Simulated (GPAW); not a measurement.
# Near-edge structure at the S K edge of KTiS2 (R-3m)

What does one-electron theory with a core hole give for the S K edge of KTiS2 (R-3m)?

Main program and level: GPAW 26.7.0; X-ray absorption from dipole matrix elements to empty bands, plane-wave PAW LDA.

### 1. Starting point

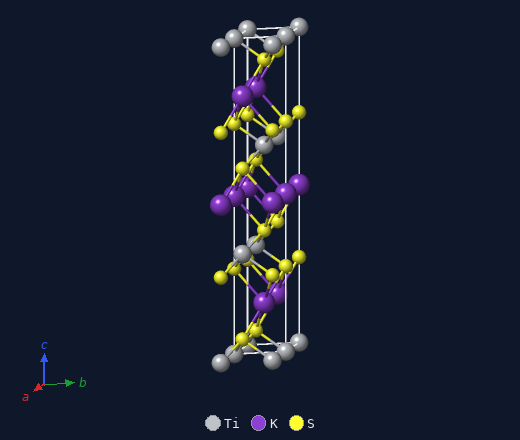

The starting structure, seen slightly off an axis (titanium light grey, potassium purple, sulfur yellow). 2×1×1 cells are drawn. This picture shows the conventional cell, with its axes. Bonds to atoms that aren't drawn are left out. Some periodic images of atoms are drawn too.

### 2. The field without a hole

A plain self-consistent run shows whether there is a gap, which decides the set-up of the core-hole run.

Input file scf.py:

```python
import numpy as np
from ase import Atoms
from ase.parallel import parprint, paropen
from gpaw import GPAW, PW, FermiDirac, Mixer, MixerDif, setup_paths
from gpaw.test import gen
setup_paths.insert(0, '.')
gen('S', name='nch1s', xcname='LDA', corehole=(1, 0, 0), write_xml=True)
from gpaw.mpi import world
world.barrier()

atoms = Atoms('TiKS2',
    cell=[[1.83127795, 1.05728882, 7.29687015],
     [-1.83127795, 1.05728882, 7.29687015],
     [0, -2.11457764, 7.29687015]],
    scaled_positions=[[0, 0, 0],
     [0.5, 0.5, 0.5],
     [0.270526, 0.270526, 0.270526],
     [0.729474, 0.729474, 0.729474]],
    pbc=True)
atoms.calc = calc = GPAW(legacy_gpaw=True, mode=PW(430), xc='LDA', setups={2: 'nch1s'},
    kpts={'size': (8, 8, 8), 'gamma': True}, occupations=FermiDirac(0.05),
    charge=0, mixer=Mixer(0.1, 5, 50), maxiter=150,
    convergence={'density': 0.0001}, txt='scf.txt')
energy = atoms.get_potential_energy() + calc.get_reference_energy()
ef = calc.get_fermi_level()
out = dict(energy=energy, fermi=ef, forces=atoms.get_forces().tolist())
parprint(f'all-electron energy {energy:.4f} eV, Fermi level {ef:.4f} eV')
ev = np.array([[calc.get_eigenvalues(k, s) for k in range(len(calc.get_ibz_k_points()))] for s in range(calc.get_number_of_spins())])
out['homo'], out['lumo'], out['counts'] = ev[ev < ef].max(), ev[ev > ef].min(), sorted(set((ev < ef).sum((0, 2)).tolist()))
out['filled'] = (ev[:, 0] < ef).sum(1).tolist()
import json
with paropen('out.json', 'w') as f:
    json.dump(out, f)
```

The run is started by

```
OMP_NUM_THREADS=1 mpirun -n 4 gpaw python scf.py
```

Numbers of over 12 decimals in the logs are rounded to 6 here.

The program printed:

```text
Input parameters:
  convergence: {density: 0.0001}
  kpts: {gamma: True,
         size: (8, 8, 8)}
  maxiter: 150
  mixer: {backend: pulay,
          beta: 0.1,
          method: separate,
          nmaxold: 5,
          weight: 50}
  mode: {ecut: 430.0,
         name: pw}
  occupations: {fixmagmom: False,
                name: fermi-dirac,
                width: 0.05}
  setups: {2: nch1s}

Initialize ...

[... PAW data sets ...]

Reference energy: -61163.786932  # eV

Spin-paired calculation

[... convergence settings ...]
Symmetries present (total): 2
  [... symmetry matrices ...]

512 k-points: 8 x 8 x 8 Monkhorst-Pack grid + [1/16,1/16,1/16]
150 k-points in the irreducible part of the Brillouin zone
       k-points in crystal coordinates                weights
   0:     0.00000000    0.00000000    0.00000000          1/512
   1:     0.00000000    0.00000000    0.12500000          2/512
   2:     0.00000000    0.00000000    0.25000000          2/512
   3:     0.00000000    0.00000000    0.37500000          2/512
   4:     0.00000000    0.00000000    0.50000000          1/512
   5:     0.12500000   -0.12500000    0.00000000          2/512
   6:     0.12500000   -0.12500000    0.12500000          4/512
   7:     0.12500000   -0.12500000    0.25000000          4/512
   8:     0.12500000   -0.12500000    0.37500000          4/512
   9:     0.12500000   -0.12500000    0.50000000          2/512
          ...
 149:     0.50000000    0.50000000    0.50000000          1/512

Wave functions: Plane wave expansion
  Cutoff energy: 430.000 eV
  Number of coefficients (min, max): 1701, 1734
  Pulay-stress correction: 0.000000 eV/Ang^3 (de/decut=0.000000)
  Using FFTW library
  Wavefunction extrapolation:
    Improved wavefunction reuse through dual PAW basis

Occupation numbers: Fermi-Dirac:
  width: 0.0500  # eV

Eigensolver
   Davidson(niter=2)

Densities:
  Coarse grid: 40*40*40 grid
  Fine grid: 80*80*80 grid
  Total Charge: 0.000000

Density mixing:
  Method: separate
  Backend: pulay
  Linear mixing parameter: 0.1
  old densities: 5
  Width of damping distribution: 1.1
  Damping of long wavelength oscillations: 50

[... Hamiltonian set-up ...]
Number of atoms: 4
Number of atomic orbitals: 26
Number of bands in calculation: 24
Number of valence electrons: 33
Bands to converge: occupied

... initialized

Initializing position-dependent things.

Density initialized from atomic densities
Creating initial wave functions:
  24 bands from LCAO basis set

       S

       K

       S

       Ti

Atomic positions and initial magnetic moments

Positions:
   0 Ti     0.000000    0.000000    0.000000    ( 0.0000,  0.0000,  0.0000)
   1 K      0.000000    0.000000   10.945305    ( 0.0000,  0.0000,  0.0000)
   2 S      0.000000    0.000000    5.921979    ( 0.0000,  0.0000,  0.0000)
   3 S     -0.000000   -0.000000   15.968631    ( 0.0000,  0.0000,  0.0000)

Unit cell:
           periodic     x           y           z      points  spacing
  1. axis:    yes    1.831278    1.057289    7.296870    40     0.0785
  2. axis:    yes   -1.831278    1.057289    7.296870    40     0.0785
  3. axis:    yes    0.000000   -2.114578    7.296870    40     0.0785

  Lengths:   7.597088   7.597088   7.597088
  Angles:   27.897038  27.897038  27.897038

Effective grid spacing dv^(1/3) = 0.1098

iter:   1   -24.557098
iter:   2   -24.210023   -1.06  -1.22
iter:   3   -23.864259   -1.55  -1.32
iter:   4   -23.855819   -2.56  -1.53
iter:   5   -23.815609   -2.23  -1.55
iter:   6   -23.811721   -2.91  -1.79
iter:   7   -23.811487c  -3.74  -2.58
iter:   8   -23.810749c  -3.85  -2.65
iter:   9   -23.810559c  -4.77  -3.07
iter:  10   -23.810556c  -5.76  -3.44
iter:  11   -23.810557c  -5.60  -3.51
iter:  12   -23.810548c  -6.14  -3.93
iter:  13   -23.810548c  -7.47c -4.14c

Converged after 13 iterations.

Dipole moment: (-0.000000, -0.000000, -0.000000) |e|*Ang

Energy contributions relative to reference atoms: (reference = -61163.786932)

Kinetic:        +10.463576
Potential:      -11.515942
External:        +0.000000
XC:             -22.152823
Entropy (-ST):   -0.030830
Local:           -0.589944
SIC:             +0.000000
--------------------------
Free energy:    -23.825963
Extrapolated:   -23.810548

Showing only first 2 kpts
 Kpt  Band  Eigenvalues  Occupancy
  0    14      4.76000    2.00000
  0    15      4.76000    2.00000
  0    16      6.11613    1.31751
  0    17      6.11613    1.31747

  1    14      4.17093    2.00000
  1    15      4.39018    2.00000
  1    16      6.16865    0.80614
  1    17      6.44707    0.00514

Fermi level: 6.14901

No gap
No difference between direct/indirect transitions

Forces in eV/Ang:
  0 Ti    0.00000    0.00000    0.00000
  1 K     0.00000   -0.00000   -0.00000
  2 S     0.00000   -0.00000    0.17609
  3 S     0.00000    0.00000   -0.17609
Scalar-relativistic atomic LDA calculation for S (Sulfur, Z=16)
Core hole in 1s state (1s occupation: 2.0)
450 radial gridpoints.
|------------------------------------------------|
|------------------------------------------------|
[... the atom generator's iteration count ...]

Energy contributions:
-------------------------
Kinetic:     +398.923399
XC:           -24.210329
Potential:   -772.509196
-------------------------
Total:       -397.796126

state      eigenvalue         ekin         rmax
-----------------------------------------------
1s^2.0 :   -88.078630   121.519046        0.063
2s^2.0 :    -7.745453    18.438857        0.389
2p^6.0 :    -5.751715    17.606302        0.325
3s^2.0 :    -0.634959     2.788351        1.406
3p^4.0 :    -0.261139     1.948270        1.598
-----------------------------------------------
(units: Bohr and Hartree)

Generating PAW setup
Kinetic energy of the core from tauc = 386.637961
Cutoffs:
rc(s)=1.840
rc(p)=1.850
rc(d)=1.700
rc(vbar)=1.720
rc(comp)=1.430
rc(nct)=1.850

Kinetic energy of the core states: 385.553617
Charge: 0.0
Core electrons: 10.0
Valence electrons: 6.0
Pseudo-core charge: 0.059824
Shape function alpha=4.890
Pseudo-electron charge 6.430847
state    eigenvalue         norm
--------------------------------
3s(2) :    -0.634959     1.191395
*s    :     0.365041
3p(4) :    -0.261139     0.997058
*p    :     0.738861
*d    :     0.000000
--------------------------------

Diagonalizing with gridspacing h=0.050

state   all-electron     PAW
-------------------------------
3s:      -0.634959    -0.635587
3p:      -0.261139    -0.261554
*d:                    0.043150
*f:                    0.074695
-------------------------------
all-electron energy -61187.5975 eV, Fermi level 6.1490 eV
```

Elapsed: 2.9 min, on 4 MPI ranks of Arm Neoverse N1, shared host; peak memory 0.29 GiB.

The mesh shows no gap, so the system is treated as a metal and the core electron is put at the Fermi level (neutral cell).

### 3. Spectrum without a core hole, S atom 3

This cheap baseline ignores the attraction of the hole: it shows the absorber's empty states as they are in the ground state. The data set with a hole of occupation 0 only carries the core orbital.

The absorber has 3 Ti at 2.52 Å and 3 K at 3.10 Å (distorted octahedral, site symmetry 3m).

Input file xas.py:

```python
import numpy as np
from ase import Atoms
from ase.parallel import parprint, paropen
from gpaw import GPAW, PW, FermiDirac, Mixer, MixerDif, setup_paths
from gpaw.test import gen
setup_paths.insert(0, '.')
gen('S', name='nch1s', xcname='LDA', corehole=(1, 0, 0), write_xml=True)
from gpaw.mpi import world
world.barrier()

atoms = Atoms('TiKS2',
    cell=[[1.83127795, 1.05728882, 7.29687015],
     [-1.83127795, 1.05728882, 7.29687015],
     [0, -2.11457764, 7.29687015]],
    scaled_positions=[[0, 0, 0],
     [0.5, 0.5, 0.5],
     [0.270526, 0.270526, 0.270526],
     [0.729474, 0.729474, 0.729474]],
    pbc=True)
atoms.calc = calc = GPAW(legacy_gpaw=True, mode=PW(430), xc='LDA', setups={2: 'nch1s'},
    kpts={'size': (11, 11, 11), 'gamma': True}, occupations=FermiDirac(0.1),
    charge=0, mixer=Mixer(0.1, 5, 50), maxiter=150,
    convergence={'density': 0.0001}, txt='scf.txt')
energy = atoms.get_potential_energy() + calc.get_reference_energy()
ef = calc.get_fermi_level()
out = dict(energy=energy, fermi=ef, forces=atoms.get_forces().tolist())
parprint(f'all-electron energy {energy:.4f} eV, Fermi level {ef:.4f} eV')
ev = np.array([[calc.get_eigenvalues(k, s) for k in range(len(calc.get_ibz_k_points()))] for s in range(calc.get_number_of_spins())])
out['homo'], out['lumo'], out['counts'] = ev[ev < ef].max(), ev[ev > ef].min(), sorted(set((ev < ef).sum((0, 2)).tolist()))
out['filled'] = (ev[:, 0] < ef).sum(1).tolist()

from ase.units import Ha
from gpaw.xas import dipole_matrix_elements
nb = int(calc.get_number_of_electrons() / 2) + 59
top, nb = nb, nb + 8 + nb // 12
nscf = calc.fixed_density(kpts={'size': (7, 7, 7), 'gamma': True}, nbands=nb,
    convergence={'bands': top, 'eigenstates': 1e-5}, maxiter=60, txt='nscf.txt')
cell = atoms.cell.array
ops = [cell.T @ U.T @ np.linalg.inv(cell.T) for U in nscf.wfs.kd.symmetry.op_scc]
E = np.arange(-25, 34, 0.1)
fwhm = np.interp(E, [4, 25], [0.9, 3.5])
Y, X, zero, highest = 0, 0, 1e9, 1e9
for spin in range(nscf.get_number_of_spins()):
    wfs = nscf.wfs
    A = dipole_matrix_elements(wfs.setups[2])
    eps = np.zeros((wfs.kd.nibzkpts, nb))
    d = np.zeros((3, A.shape[1], wfs.kd.nibzkpts, nb), complex)
    for kpt in wfs.kpt_u:
        if kpt.s == spin and 2 in kpt.P_ani:
            eps[kpt.k] = kpt.eps_n * Ha
            d[:, :, kpt.k] = (kpt.weight * wfs.nspins / 2) ** 0.5 * np.inner(A, kpt.P_ani[2])
    world.sum(eps)
    world.sum(d)
    T = np.einsum('amkn,bmkn->abkn', d, d.conj()).real
    T = sum(np.einsum('ai,ijkn,bj->abkn', R, T, R) for R in ops) / len(ops)
    empty = eps > ef
    zero, highest = min(zero, eps[empty].min()), min(highest, eps[:, top - 1].min())
    lines = [(eps, T, empty)] if spin == 0 else lines + [(eps, T, empty)]
for eps, T, empty in lines:
    f = np.einsum('aakn->akn', T).reshape(3, -1)
    x = eps.ravel() - zero
    w = np.interp(x, E, fwhm) / 2.35482
    g = np.exp(-0.5 * ((E[:, None] - x) / w) ** 2) / (w * (2 * np.pi) ** 0.5)
    Y = Y + (f * empty.ravel()) @ g.T
    X = X + (f * ~empty.ravel()) @ g.T
out.update(E=E.round(2).tolist(), xas=Y.tolist(), xes=X.tolist(), zero=zero, valid=highest - zero, nk=len(eps), nb=nb)
for i in range(0, len(E), 10):
    parprint(f'{E[i]:7.2f}', *(f'{v:10.3e}' for v in Y[:, i]))
import json
with paropen('out.json', 'w') as f:
    json.dump(out, f)
```

The run is started by

```
OMP_NUM_THREADS=1 mpirun -n 4 gpaw python xas.py
```

The program printed:

```text
Input parameters:
  convergence: {density: 0.0001}
  kpts: {gamma: True,
         size: (11, 11, 11)}
  maxiter: 150
  mixer: {backend: pulay,
          beta: 0.1,
          method: separate,
          nmaxold: 5,
          weight: 50}
  mode: {ecut: 430.0,
         name: pw}
  occupations: {fixmagmom: False,
                name: fermi-dirac,
                width: 0.1}
  setups: {2: nch1s}

Initialize ...

[...]
*p    :     0.738861
*d    :     0.000000
--------------------------------

Diagonalizing with gridspacing h=0.050

state   all-electron     PAW
-------------------------------
3s:      -0.634959    -0.635587
3p:      -0.261139    -0.261554
*d:                    0.043150
*f:                    0.074695
-------------------------------
all-electron energy -61187.6048 eV, Fermi level 6.1528 eV
[...]
32.00  3.601e-06  3.601e-06  2.959e-06
  33.00  3.810e-06  3.810e-06  3.063e-06
[key lines of the parts left out:]
Converged after 13 iterations.
Dipole moment: (-0.000000, -0.000000, -0.000000) |e|*Ang
Free energy:    -23.866604
Fermi level: 6.15283
```

Elapsed: 12 min, on 4 MPI ranks; peak memory 0.55 GiB; 46 min of CPU time.

The S K spectrum, S atom 3, no core hole (energy from the lowest empty level; intensity scaled to a mean of 1 over the first 20 eV; polarised curves are means over the symmetry-equivalent atoms):

| E (eV) | isotropic | ε ⊥ c | ε ∥ c |
| --- | --- | --- | --- |
| -2.0 | 0.00 | 0.00 | 0.00 |
| -0.5 | 0.09 | 0.08 | 0.11 |
| 1.0 | 0.78 | 0.84 | 0.66 |
| 2.5 | 1.58 | 1.68 | 1.40 |
| 4.0 | 0.47 | 0.40 | 0.59 |
| 5.5 | 0.73 | 0.74 | 0.70 |
| 7.0 | 1.29 | 1.40 | 1.06 |
| 8.5 | 1.83 | 1.73 | 2.02 |
| 10.0 | 1.66 | 1.55 | 1.87 |
| 11.5 | 0.90 | 0.98 | 0.73 |
| 13.0 | 0.76 | 0.80 | 0.67 |
| 14.5 | 0.61 | 0.60 | 0.65 |
| 16.0 | 0.68 | 0.71 | 0.62 |
| 17.5 | 0.91 | 0.98 | 0.79 |
| 19.0 | 1.07 | 1.08 | 1.05 |
| 20.5 | 1.06 | 1.00 | 1.18 |
| 22.0 | 0.90 | 0.80 | 1.11 |
| 23.5 | 0.81 | 0.76 | 0.92 |
| 25.0 | 0.79 | 0.80 | 0.77 |
| 26.5 | 0.77 | 0.78 | 0.76 |
| 28.0 | 0.76 | 0.73 | 0.81 |
| 29.5 | 0.84 | 0.83 | 0.87 |
| 31.0 | 1.00 | 1.04 | 0.91 |

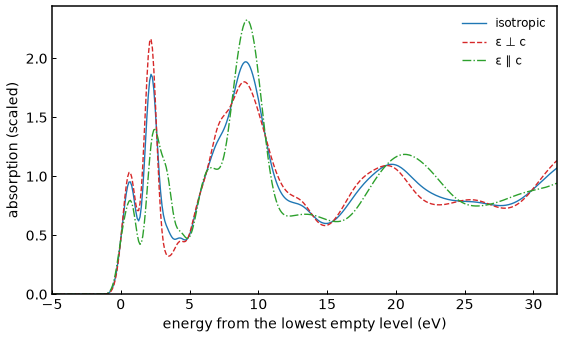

The S K edge, S atom 3, no core hole: main maxima at 2.2, 9.1 and 19.7 eV.

Main maxima below 24 eV (height): 0.7 eV (0.95), 2.2 eV (1.86), 9.1 eV (1.97) and 19.7 eV (1.10). A K edge sees empty p states; the first features are S p mixed into the empty d states of the Ti neighbours, and the broad ones above probably into the cations' higher empty bands.

The same matrix elements for filled bands give the S K emission of S atom 3 (ground-state approximation; energy from the lowest empty level, largest value 1):

| E (eV) | emission |
| --- | --- |
| -24.0 | 0.00 |
| -22.5 | 0.00 |
| -21.0 | 0.00 |
| -19.5 | 0.00 |
| -18.0 | 0.00 |
| -16.5 | 0.00 |
| -15.0 | 0.00 |
| -13.5 | 0.00 |
| -12.0 | 0.00 |
| -10.5 | 0.00 |
| -9.0 | 0.00 |
| -7.5 | 0.00 |
| -6.0 | 0.05 |
| -4.5 | 0.56 |
| -3.0 | 0.89 |
| -1.5 | 0.12 |
| 0.0 | 0.02 |
| 1.5 | 0.00 |
| 3.0 | 0.00 |

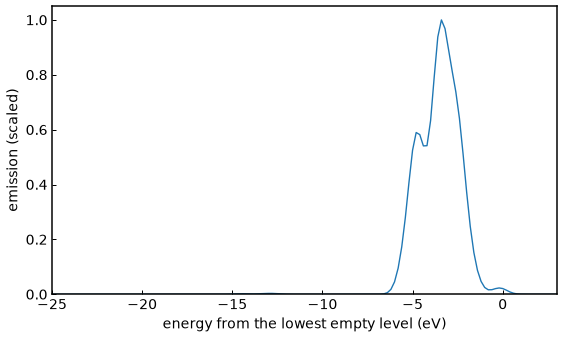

X-ray emission from the filled bands.

Emission maxima: -3.4 eV (1.00).

### 4. Reference energy of the supercell

The photon energy needs a difference of total energies, so the cell and mesh of the coming hole run are first run without a hole.

Changes to scf.py since step 2:

```diff
@@ -10,13 +10,25 @@
 
-atoms = Atoms('TiKS2',
-    cell=[[1.83127795, 1.05728882, 7.29687015],
-     [-1.83127795, 1.05728882, 7.29687015],
-     [0, -2.11457764, 7.29687015]],
+atoms = Atoms('Ti4K4S8',
+    cell=[[-3.6625559, 6.34373291, 0],
+     [3.6625559, 6.34373291, 0],
+     [3.6625559, 2.11457764, -7.29687015]],
     scaled_positions=[[0, 0, 0],
+     [0.5, 0, 0],
+     [0, 0.5, 0],
+     [0.5, 0.5, 0],
+     [0.5, 0, 0.5],
+     [0, 0, 0.5],
      [0.5, 0.5, 0.5],
-     [0.270526, 0.270526, 0.270526],
-     [0.729474, 0.729474, 0.729474]],
+     [0, 0.5, 0.5],
+     [0.729474, 0.541052, 0.188422],
+     [0.229474, 0.541052, 0.188422],
+     [0.729474, 0.041052, 0.188422],
+     [0.229474, 0.041052, 0.188422],
+     [0.270526, 0.458948, 0.811578],
+     [0.770526, 0.458948, 0.811578],
+     [0.270526, 0.958948, 0.811578],
+     [0.770526, 0.958948, 0.811578]],
     pbc=True)
-atoms.calc = calc = GPAW(legacy_gpaw=True, mode=PW(430), xc='LDA', setups={2: 'nch1s'},
-    kpts={'size': (8, 8, 8), 'gamma': True}, occupations=FermiDirac(0.05),
+atoms.calc = calc = GPAW(legacy_gpaw=True, mode=PW(430), xc='LDA', setups={8: 'nch1s'},
+    kpts={'size': (3, 3, 3), 'gamma': True}, occupations=FermiDirac(0.1),
     charge=0, mixer=Mixer(0.1, 5, 50), maxiter=150,
```

The run is started by

```
OMP_NUM_THREADS=1 mpirun -n 4 gpaw python scf.py
```

The program printed:

```text
Input parameters:
  convergence: {density: 0.0001}
  kpts: {gamma: True,
         size: (3, 3, 3)}
  maxiter: 150
  mixer: {backend: pulay,
          beta: 0.1,
          method: separate,
          nmaxold: 5,
          weight: 50}
  mode: {ecut: 430.0,
         name: pw}
  occupations: {fixmagmom: False,
                name: fermi-dirac,
                width: 0.1}
  setups: {8: nch1s}

Initialize ...

[...]
<dir> UserWarning: Initial realspace grid (36,36,42) inconsistent with symmetries.
  warnings.warn(
<dir> UserWarning: Initial realspace grid (36,36,42) inconsistent with symmetries.
  warnings.warn(
<dir> UserWarning: Using symmetrized grid: (42,42,42).

  warnings.warn('Using symmetrized grid: ({},{},{}).\n'.format(*N_c))
<dir> UserWarning: Using symmetrized grid: (42,42,42).

  warnings.warn('Using symmetrized grid: ({},{},{}).\n'.format(*N_c))
all-electron energy -244750.4350 eV, Fermi level 6.1692 eV
[key lines of the parts left out:]
Converged after 15 iterations.
Dipole moment: (-0.000000, 0.000000, 0.000000) |e|*Ang
Free energy:    -95.483692
Fermi level: 6.16921
```

The job ended after 1.8 min (4 MPI ranks; peak memory 0.31 GiB).

Reference energy: -244750.435 eV with the cores included.

(Continued in part 2 of 3.)

[Banner, clock and machine lines of the logs are left out without a mark of their own.]

[Logs are printed without paths, hosts, clocks, repeated set-up lines and the standing remarks that a program may print on its own settings, such as how far it seeks lower states.]

[Hosts, paths, dates, database ids (printed as entryN), source tags and the programs' standing remarks are cut or masked in the printed files.]

[Lists of maxima count a maximum above −3 eV only where it reaches 4 % of the highest in the window and stands out from its surroundings by 2 % of it (1.5 % where it reaches 55 %); shoulders and weaker maxima are passed over, and of the rest the first, up to two pre-edge ones and the few strongest are named.]
